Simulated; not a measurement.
**Ionising americium step by step, Am⁴⁸⁺ to Am⁷¹⁺**

How much does each further electron of americium cost? Each ion is computed in its NIST ground configuration. Each value is a difference of total energies (Δ-SCF).

The numbers are computed with a radial shooting solver on a logarithmic mesh, Libxc functionals (non-relativistic Kohn-Sham, TPSS, spin-polarised, spherical densities, point nucleus; open shells are filled with parallel spins first), except any that are marked as measured or tabulated.

## (1) The system

```
element             : americium (Z = 95)
charges             : 48 to 71
first configuration : [Kr] 4d10 4f1
last configuration  : [Ar] 3d6
```

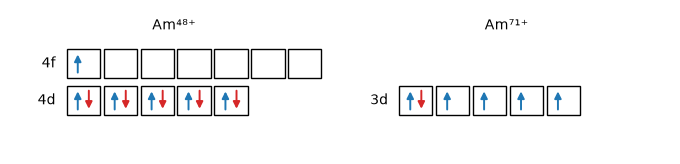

Occupation of the outer shells (arrows by Hund's rule).

## (2) Am⁴⁸⁺, [Kr] 4d10 4f1

The run's settings:

```text
Z 95
configuration [Kr] 4d10 4f1
relativity non-relativistic
functional tpss,tpss
spin polarised
nucleus point
```

## (3) Am⁴⁹⁺, [Kr] 4d10

The run's settings:

```text
Z 95
configuration [Kr] 4d10
relativity non-relativistic
functional tpss,tpss
spin polarised
nucleus point
```

## (4) Am⁵⁰⁺, [Kr] 4d9

The run's settings:

```text
Z 95
configuration [Kr] 4d9 5s0 5p0
relativity non-relativistic
functional tpss,tpss
spin polarised
nucleus point
```

## (5) Am⁵¹⁺, [Kr] 4d8

The run's settings:

```text
Z 95
configuration [Kr] 4d8
relativity non-relativistic
functional tpss,tpss
spin polarised
nucleus point
```

## (6) Am⁵²⁺, [Kr] 4d7

The run's settings:

```text
Z 95
configuration [Kr] 4d7
relativity non-relativistic
functional tpss,tpss
spin polarised
nucleus point
```

## (7) Am⁵³⁺, [Kr] 4d6

The run's settings:

```text
Z 95
configuration [Kr] 4d6
relativity non-relativistic
functional tpss,tpss
spin polarised
nucleus point
```

## (8) Am⁵⁴⁺, [Kr] 4d5

The run's settings:

```text
Z 95
configuration [Kr] 4d5
relativity non-relativistic
functional tpss,tpss
spin polarised
nucleus point
```

## (9) Am⁵⁵⁺, [Kr] 4d4

The run's settings:

```text
Z 95
configuration [Kr] 4d4
relativity non-relativistic
functional tpss,tpss
spin polarised
nucleus point
```

## (10) Am⁵⁶⁺, [Kr] 4d3

The run's settings:

```text
Z 95
configuration [Kr] 4d3 5s0 5p0
relativity non-relativistic
functional tpss,tpss
spin polarised
nucleus point
```

## (11) Am⁵⁷⁺, [Kr] 4d2

The run's settings:

```text
Z 95
configuration [Kr] 4d2 5s0 5p0
relativity non-relativistic
functional tpss,tpss
spin polarised
nucleus point
```

## (12) Am⁵⁸⁺, [Kr] 4d1

The run's settings:

```text
Z 95
configuration [Kr] 4d1 5s0 5p0
relativity non-relativistic
functional tpss,tpss
spin polarised
nucleus point
```

## (13) Am⁵⁹⁺, [Kr]

The run's settings:

```text
Z 95
configuration [Kr] 5s0 4d0
relativity non-relativistic
functional tpss,tpss
spin polarised
nucleus point
```

## (14) Am⁶⁰⁺, [Ar] 3d10 4s2 4p5

The run's settings:

```text
Z 95
configuration [Ar] 3d10 4s2 4p5
relativity non-relativistic
functional tpss,tpss
spin polarised
nucleus point
```

## (15) Am⁶¹⁺, [Ar] 3d10 4s2 4p4

The run's settings:

```text
Z 95
configuration [Ar] 3d10 4s2 4p4
relativity non-relativistic
functional tpss,tpss
spin polarised
nucleus point
```

## (16) Am⁶²⁺, [Ar] 3d10 4s2 4p3

The run's settings:

```text
Z 95
configuration [Ar] 3d10 4s2 4p3
relativity non-relativistic
functional tpss,tpss
spin polarised
nucleus point
```

## (17) Am⁶³⁺, [Ar] 3d10 4s2 4p2

The run's settings:

```text
Z 95
configuration [Ar] 3d10 4s2 4p2
relativity non-relativistic
functional tpss,tpss
spin polarised
nucleus point
```

## (18) Am⁶⁴⁺, [Ar] 3d10 4s2 4p1

The run's settings:

```text
Z 95
configuration [Ar] 3d10 4s2 4p1
relativity non-relativistic
functional tpss,tpss
spin polarised
nucleus point
```

## (19) Am⁶⁵⁺, [Ar] 3d10 4s2

The run's settings:

```text
Z 95
configuration [Ar] 3d10 4s2
relativity non-relativistic
functional tpss,tpss
spin polarised
nucleus point
```

## (20) Am⁶⁶⁺, [Ar] 3d10 4s1

The run's settings:

```text
Z 95
configuration [Ar] 3d10 4s1
relativity non-relativistic
functional tpss,tpss
spin polarised
nucleus point
```

## (21) Am⁶⁷⁺, [Ar] 3d10

The run's settings:

```text
Z 95
configuration [Ar] 3d10
relativity non-relativistic
functional tpss,tpss
spin polarised
nucleus point
```

## (22) Am⁶⁸⁺, [Ar] 3d9

The run's settings:

```text
Z 95
configuration [Ar] 3d9
relativity non-relativistic
functional tpss,tpss
spin polarised
nucleus point
```

## (23) Am⁶⁹⁺, [Ar] 3d8

The run's settings:

```text
Z 95
configuration [Ar] 3d8 4s0 4p0
relativity non-relativistic
functional tpss,tpss
spin polarised
nucleus point
```

## (24) Am⁷⁰⁺, [Ar] 3d7

The run's settings:

```text
Z 95
configuration [Ar] 3d7 4s0 4p0
relativity non-relativistic
functional tpss,tpss
spin polarised
nucleus point
```

## (25) Am⁷¹⁺, [Ar] 3d6

The run's settings:

```text
Z 95
configuration [Ar] 3d6
relativity non-relativistic
functional tpss,tpss
spin polarised
nucleus point
```

**Question.** What will these runs give? Wanted: for each run, species; configuration; Δ-SCF; −ε(HOMO); NIST; error.

The runs gave:

```tsv
species	configuration	Δ-SCF (eV)	−ε(HOMO) (eV)	NIST (eV)	error (%)
Am⁴⁸⁺	[Kr] 4d10 4f1	2510.9	2471.2	2480 (theory)	+1.2
Am⁴⁹⁺	[Kr] 4d10	2887.7	2851.5	2874 (theory)	+0.5
Am⁵⁰⁺	[Kr] 4d9	2960.4	2924.0	2946 (theory)	+0.5
Am⁵¹⁺	[Kr] 4d8	3033.4	2996.8	3021 (theory)	+0.4
Am⁵²⁺	[Kr] 4d7	3106.6	3069.9	3101 (theory)	+0.2
Am⁵³⁺	[Kr] 4d6	3179.9	3143.2	3178 (theory)	+0.1
Am⁵⁴⁺	[Kr] 4d5	3274.2	3236.4	3251 (theory)	+0.7
Am⁵⁵⁺	[Kr] 4d4	3349.8	3311.9	3402 (theory)	-1.5
Am⁵⁶⁺	[Kr] 4d3	3425.8	3387.8	3479 (theory)	-1.5
Am⁵⁷⁺	[Kr] 4d2	3502.0	3463.9	3563 (theory)	-1.7
Am⁵⁸⁺	[Kr] 4d1	3578.4	3540.2	3641 (theory)	-1.7
Am⁵⁹⁺	[Kr]	3874.3	3838.3	3956 (theory)	-2.1
Am⁶⁰⁺	[Ar] 3d10 4s2 4p5	3945.9	3910.2	4033 (theory)	-2.2
Am⁶¹⁺	[Ar] 3d10 4s2 4p4	4016.1	3981.3	4115 (theory)	-2.4
Am⁶²⁺	[Ar] 3d10 4s2 4p3	4110.2	4073.5	4191 (theory)	-1.9
Am⁶³⁺	[Ar] 3d10 4s2 4p2	4183.0	4146.7	4642 (theory)	-9.9
Am⁶⁴⁺	[Ar] 3d10 4s2 4p1	4254.3	4219.0	4733 (theory)	-10.1
Am⁶⁵⁺	[Ar] 3d10 4s2	4444.1	4410.7	4960 (theory)	-10.4
Am⁶⁶⁺	[Ar] 3d10 4s1	4523.0	4489.4	5050 (theory)	-10.4
Am⁶⁷⁺	[Ar] 3d10	8072.2	7986.5	8040 (theory)	+0.4
Am⁶⁸⁺	[Ar] 3d9	8244.0	8158.0	8210 (theory)	+0.4
Am⁶⁹⁺	[Ar] 3d8	8416.5	8330.1	8390 (theory)	+0.3
Am⁷⁰⁺	[Ar] 3d7	8589.6	8503.0	8590 (theory)	-0.0
```

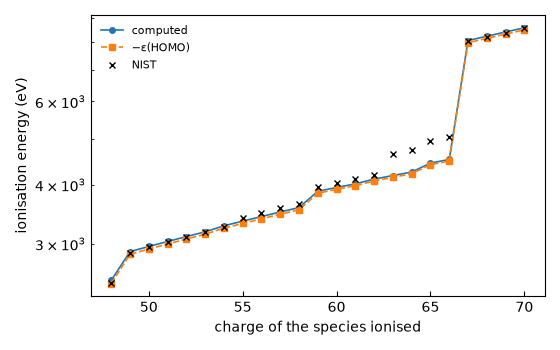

Ionisation energy against charge, on a logarithmic scale.

Reference values: NIST Atomic Spectra Database (exp. measured, semi-emp. semi-empirical, theory a theoretical value adopted there). The steepest step, after dividing by the final charge, comes at Am⁶⁷⁺ in [Ar] 3d10, where the value goes from 4523.0 to 8072.2 eV. There the highest level belongs to another shell. Minus the highest eigenvalue gives 98 to 99 % of the Δ-SCF value along the ladder. Relativity is left out here, which matters for elements this heavy. Open shells are spherical and high-spin; term and fine-structure splittings are not resolved.

Cost: 24 timed runs behind this took 0.09 to 0.16 s of wall time each (median 0.14 s), on one thread (processor not recorded).
